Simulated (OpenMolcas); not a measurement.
# Run report: Cu²⁺, multiconfigurational calculation

System: Cu²⁺, among 5 point charges of −0.98 e at 1.78 Å, square pyramid (C4v), axial distortion 1.03, whose field is part of the energies.
Method: state-averaged SS-CASPT2, IPEA shift 0.25, imaginary shift 0.1 hartree, closed shells 3s 3p correlated, active space 9 electrons in the shell 3d, basis ANO-RCC-VDZP, DKH2 scalar Hamiltonian, spin-orbit coupling by RASSI with atomic mean-field integrals (OpenMolcas).

**Input**
```
&GATEWAY
Coord
1

Cu 0.0 0.0 0.0
Basis=ANO-RCC-VDZP
Group=NoSym
NoMove
AngMom=0.0 0.0 0.0
AMFI
XField
5 Angstrom 0
1.780000 0.000000 0.000000 -0.980000
0.000000 1.780000 0.000000 -0.980000
-1.780000 0.000000 0.000000 -0.980000
0.000000 -1.780000 0.000000 -0.980000
0.000000 0.000000 1.833400 -0.980000
&SEWARD
&RASSCF
FileOrb=start.orb
Symmetry=1
Spin=2
nActEl=9 0 0
Inactive=9
Ras2=5
CIRoot=5 5 1
SDav=5
CIMx=300
Iter=120 100
PrWF=0.3
OrbListing=Nothing
MaxOrb=0
>>> COPY $Project.JobIph JOB001
&RASSI
NrOfJobIphs=1 5
1 2 3 4 5
IphNames
JOB001
EJob
SpinOrbit
DIPRint=1.0
SOCoupling=1000.0
Subsets=2
Property=9
'ANGMOM' 1 'ANGMOM' 2 'ANGMOM' 3 'MLTPL  1' 1 'MLTPL  1' 2 'MLTPL  1' 3
'AMFI' 1 'AMFI' 2 'AMFI' 3
SOProperty=3
'ANGMOM' 1 'ANGMOM' 2 'ANGMOM' 3
>>> COPY JOB001 $Project.JobIph
&CASPT2
Multistate=5 1 2 3 4 5
NoMult
Frozen=5
IPEA=0.25
Imaginary=0.1
MaxIter=60
WThr=0.0 0.3 0.05
PrWF=0.5
NoMix
```

The file start.orb holds starting orbitals from an earlier step. A driver script formed the levels outside the program, from RASSI's spin-orbit matrix and the CASPT2 energies (for multi-state variants, the effective Hamiltonian), averaged over the components of each term or state. The log and the time are those of the CASPT2 step.

Launched with:
```bash
OMP_NUM_THREADS=1 MOLCAS_MEM=1689 MOLCAS_PROJECT=a pymolcas a.inp > a.log  # once for each step of the input, in one work folder
```

**The program's output (extracts)**
```
--- CASPT2 ---
Orbital specifications:
      -----------------------

      Symmetry species                           1
                                                 a
      Frozen orbitals                            5
      Inactive orbitals                          4
      Active orbitals                            5
      Secondary orbitals                        20
      Deleted orbitals                           0
      Number of basis functions                 34
Type of calculation                        SS-CASPT2
      Fock operator                              state-specific
      IPEA shift                                 0.25
      Real shift                                 0.00
      Imaginary shift                            0.10
      The input orbitals will be transformed to quasi-canonical
Reference energy:       -1655.1377649814
      E2 (Non-variational):      -0.5309526237
      Shift correction:          -0.0001284598
      E2 (Variational):          -0.5310810835
      Total energy:           -1655.6688460649
      Residual norm:              0.0000000612
      Reference weight:           0.93034
      Contributions to the CASPT2 correlation energy
      Active & Virtual Only:         -0.3058386208
      One Inactive Excited:          -0.1756095419
      Two Inactive Excited:          -0.0495044610
Reference energy:       -1655.1249262747
      E2 (Non-variational):      -0.5288607942
      Shift correction:          -0.0001274031
      E2 (Variational):          -0.5289881972
      Total energy:           -1655.6539144720
      Residual norm:              0.0000001033
      Reference weight:           0.93076
      Contributions to the CASPT2 correlation energy
      Active & Virtual Only:         -0.3043167166
      One Inactive Excited:          -0.1750810370
      Two Inactive Excited:          -0.0494630405
::    CASPT2 Root  1     Total energy:  -1655.66884606
::    CASPT2 Root  2     Total energy:  -1655.65391447
::    CASPT2 Root  3     Total energy:  -1655.63864167
::    CASPT2 Root  4     Total energy:  -1655.63897169
::    CASPT2 Root  5     Total energy:  -1655.63897169
```

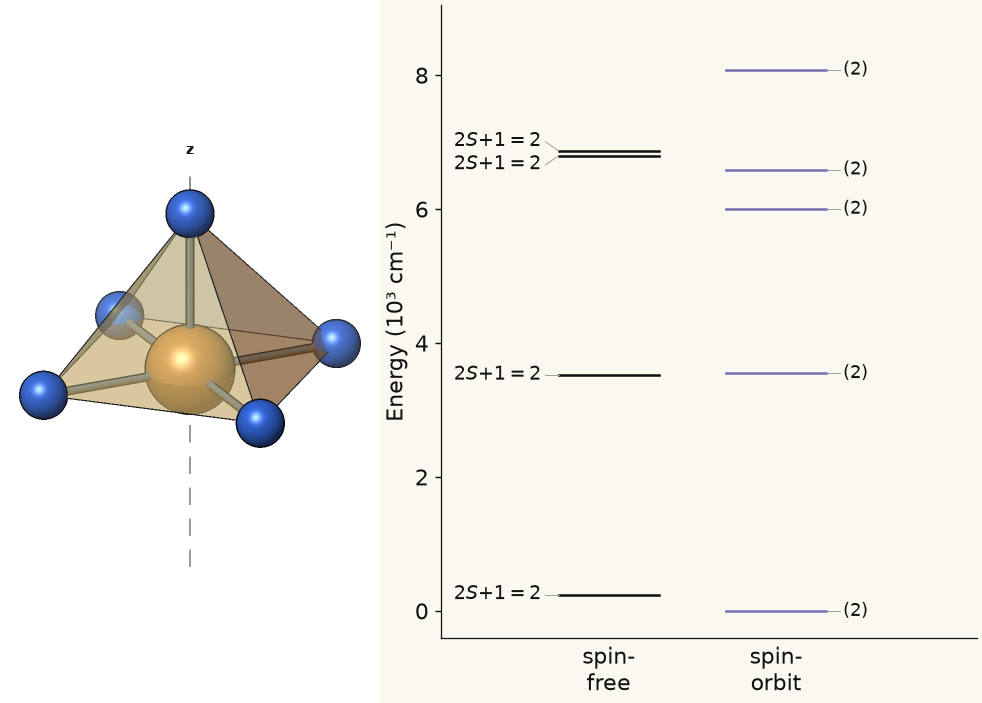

Fig. 1: Cu²⁺ (3d⁹) among 5 point charges of −0.98 e at 1.78 Å, arranged as: square pyramid (C4v), axial distortion 1.03, with its levels. Labels give the representation in O, Td, D4 or D3 as the site allows (double group for half-integer spin) where it could be assigned and, in brackets, the degeneracy; spin-free states, where drawn, share the zero of the spin-orbit levels. The ground level is a Kramers doublet, 100 % from states of spin multiplicity 2. Its principal g values are 2.03, 2.03 and 3.72. The next level lies at 3,550 cm⁻¹.

**Key numbers**

| quantity | value |
| --- | --- |
| outcome | converged |
| energy of the lowest spin-free term | −1655.66885 hartree |
| energy of the lowest spin-orbit level | −1655.66996 hartree |
| CASPT2 correlation energy | −0.5311 hartree |
| largest spread among components of a term | 0.0 cm⁻¹ |
| lowest reference weight | 0.930 |
| hardware | 1 thread of Arm Neoverse V2, 24 GiB of memory available, shared host |
| wall time | 0.52 s |

**Notes**

Limits: point charges lack covalency, field too small at true ligand charges.
